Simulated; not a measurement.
# Ti: single-point calculation

System: Ti (Fm-3m, 1 atom in the cell).
Method: DFT PBE, scalar-relativistic, plane waves, PAW, no spin polarisation.

The structure derives from an entry of the Crystallography Open Database.

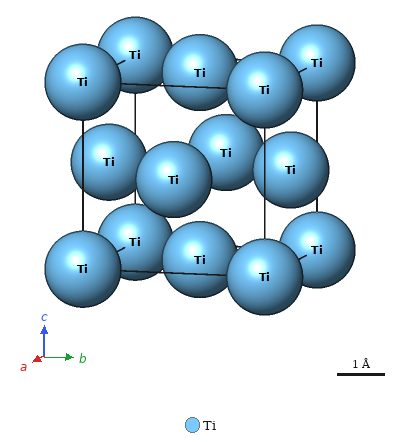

Figure 1. The input geometry (spheres-only view of the cell 4 times as large as that of the calculation, set on its symmetry axes, seen slightly off an axis).

### Key numbers

| quantity | value |
| --- | --- |
| outcome | converged |
| space group (tolerance 0.01 Å) | Fm-3m (225) |
| electrons treated | 12 |
| free energy | −2499.5997 eV |
| Fermi energy | 13.890 eV |
| gap on the k-point mesh | none (metallic) |
| pressure | 4.40 GPa |
| largest force (length of the vector) | under 0.001 eV/Å |
| hardware | 2 threads of Arm Neoverse V2, 24 GiB of memory available, shared host |
| peak memory | 0.25 GiB |

### Input
```yaml
crystal:
  lattice:
    - [0.0, 2.03, 2.03]
    - [2.03, 0.0, 2.03]
    - [2.03, 2.03, 0.0]
  atoms:
    - { symbol: Ti, position: [0.0, 0.0, 0.0] }
basis:
  ecutwfc: 420
kpoints:
  mp_grid: { grid: [8, 8, 8] }
hamiltonian:
  xc: pbe
scf:
  occupations: { method: gaussian, width: 0.1 }
output:
  forces: true
  stress: true
  eigenvalues: true
```

Launch command:
```bash
dft run input.yaml --threads 2 --pin off --max-ram 5120MiB --backend cpu --events-out ev --progress --plain --runs-dir out
```

### Log
```
Engine: dft, aarch64-unknown-linux-gnu
Pseudopotentials: kind: paw
Pseudopotential: Ti, paw, valence charge 12, recommended cutoff 420 eV (normal), Ti.paw
Functional definition: PBE
  parameter kappa = 0.804
  parameter beta = 0.06672455060314922
  exchange = pbe_x(kappa = kappa, mu = beta*pi^2/3)
  correlation = pbe_c(beta = beta)
Crystal: 1 atoms, lattice volume = 16.731 Å³
Basis set: ecut = 420 eV, 331 PW (Γ), exchange–correlation on 40×40×40 points (8 copies of the dense FFT grid, shifted against one another)
Bands: 10, of which v1, the nominal top of the filled ones, is band 6 counted from 1 (5 counted from 0)
Symmetry: 48 space group operations
Space group: Fm-3m (ITA 225), of the structure as read, at distance tolerance 2.6e-5 Å
k-points: 29 of 512
Non-local potential: Ti, projectors of the file, l = 0: 3, l = 1: 2, l = 2: 3, l = 3: 1
PAW form: soft (Blöchl's): semilocal exchange-correlation on the pseudo side does not see the compensation charge
PAW one-centre angular grid: Ti, 590 points (default); XC on 64 Gauss nodes
Initial density: superposition of atomic densities (neutral atoms: chi_scale 0, normalization atom), corrected by the library's trained network
Initial wavefunctions: pseudopotential atomic-orbital guess
Functional: x = pbe(κ = 0.804, μ = 0.2195149727645171), c = pbe(β = 0.06672455060314922)
SCF iter   1: F=—  HF=-2499.599674 eV  |F-HF|=—  |Δ(HF+E_count)|=         —  Δρ=4.05e-3  dr2=1.37e-3  ethr=1.77e-3  ⟨swp⟩=4.2  Hψ=1512  notcnv=0
preconditioner: auto → none  [insulator: Δε(μ)=0.104 eV  Ē_g=4.281 eV  σ=0.100 eV  W_gap=0.53  n_scr=0 (ndim 8)  ℏωp=18.2 eV  f_vac=0.000  D(μ)=1.34/eV (n_scr^D=14)  ε∞_Penn≈19.0]
SCF iter   2: F=—  HF=-2499.599581 eV  |F-HF|=—  |Δ(HF+E_count)|=   9.24e-5  Δρ=2.02e-3  dr2=2.53e-4  ethr=1.14e-5  ⟨swp⟩=1.0  Hψ=522  notcnv=0
SCF iter   3: F=—  HF=-2499.599680 eV  |F-HF|=—  |Δ(HF+E_count)|=   9.89e-5  Δρ=7.35e-4  dr2=7.08e-5  ethr=2.11e-6  ⟨swp⟩=2.9  Hψ=465  notcnv=0
SCF iter   4: F=—  HF=-2499.599661 eV  |F-HF|=—  |Δ(HF+E_count)|=   1.87e-5  Δρ=6.43e-5  dr2=2.67e-7  ethr=5.90e-7  ⟨swp⟩=2.9  Hψ=459  notcnv=0
iter 5 did not close the SCF: its close was put off for the readings that it lacked (scf_convergence_deferred on its scf_iter line)
SCF iter   5: F=-2499.599662 eV  HF=-2499.599662 eV  |F-HF|=2.96e-9  |Δ(HF+E_count)|=   1.85e-7  Δρ=5.78e-6  dr2=5.22e-9  ethr=2.22e-9  ⟨swp⟩=2.0  Hψ=342  notcnv=0
SCF iter   6: F=-2499.599662 eV  HF=-2499.599662 eV  |F-HF|=1.55e-11  |Δ(HF+E_count)|=   1.13e-9  Δρ=9.95e-7  dr2=9.91e-11  ethr=4.35e-11  ⟨swp⟩=2.2  Hψ=904  notcnv=0
SCF 1 converged in 6 iterations: F = -2499.599662 eV  dr2 = 9.91e-11
  greatest PAW one-centre occupation: 0.999 electrons in one spin orbital (limit 2), on the Ti atom at site 0 (counted from 0), in its partial waves of l = 0
```

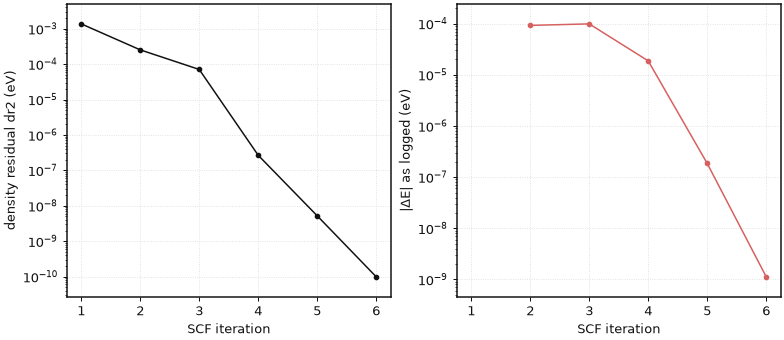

Figure 2. Convergence of the self-consistent field: density residual dr2 and size of the energy change against the SCF iteration. The residual falls at every step.

```
SCF converged after 6 iterations
Free energy (F): -2499.599662 eV
Harris-Foulkes:  -2499.599662 eV  (|F-HF|=1.55e-11)
Internal energy: -2499.592758 eV  (E = F + TS)
E sigma→0 (E₀):  -2499.596210 eV
Entropy (-TS):   -0.006904 eV (-6.904 meV/atom)
Fermi energy:    13.890033 eV
--- Per-component energies (eV) ---
  E_band       = -149.622089
  E_kinetic    = 273.484000
  E_local      = -792.101587  (includes V_loc(G=0)·N_el)
  E_nonlocal   = 8.206591
  E_hartree    = 327.158689
  E_xc         = -97.766523
  E_vxc        = -122.346009  (∫ρ·V_xc dr)
  E_paw        = -1047.769115  (= ΣΔE_a)
  E_vpaw       = -171.182816  (= ΣTr[D̂ρ^β])
  E_aug_tail   = 0.000105  (compensation charges beyond the density's cutoff)
  E_ewald      = -1170.804918
  E_smearing   = -0.006904  (= −TS)
  E_closure    = 0.000000  (closes the sum)
  Σ components = -2499.599662   (vs F -2499.599662, Δ=0.00e0)
--- Forces (eV/Å), atoms counted from 1 ---
  atom   1  Ti    -0.00000000    -0.00000000     0.00000000
  max |Σ_I F_I| component: 5.75e-32 eV/Å
--- Stress (GPa, compression-positive) ---
        4.395863       0.000000      -0.000000
        0.000000       4.395863       0.000000
       -0.000000      -0.000000       4.395863
  P = ⅓ Tr σ = 4.3959 GPa (43.959 kbar)
--- Band table (eV; the first three rows and the last of 29) ---
  k-point 0: bands = ["-42.7494", "-18.5793", "-18.5793", "-18.5793", "7.7124", "14.7553", "14.7553", "14.7553", "16.4776", "16.4776"]
  k-point 1: bands = ["-42.7286", "-18.6942", "-18.5936", "-18.5936", "8.2235", "14.4533", "14.9231", "14.9231", "16.3815", "16.3815"]
  k-point 2: bands = ["-42.6780", "-18.9657", "-18.6278", "-18.6278", "9.5429", "13.9279", "15.0244", "15.0244", "16.5513", "16.5513"]
  k-point 28: bands = ["-42.5588", "-19.0675", "-19.0675", "-18.8559", "12.2524", "13.4604", "13.4604", "16.0801", "17.8988", "22.5730"]
```

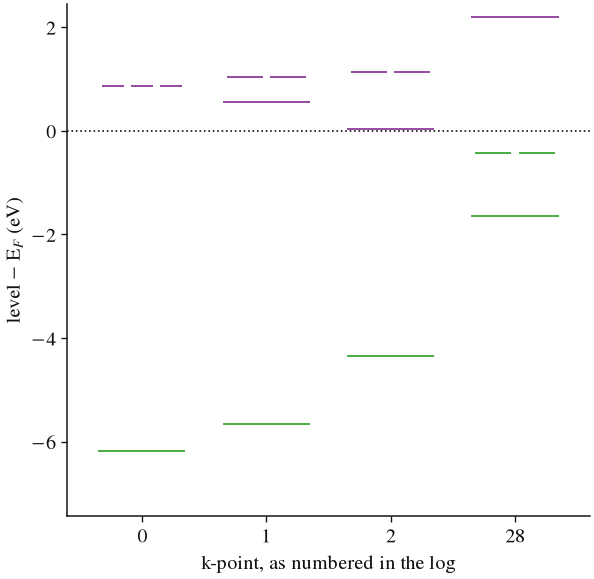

Figure 3. Kohn–Sham levels near the Fermi level (dotted) at the few k-points that the log prints; levels within 0.02 eV of each other stand side by side. The system is metallic on the full mesh.

The PBE single point behind this took 0.29 s of wall time on 2 threads of Arm Neoverse V2. The machine was shared with other jobs. The program was a development build.
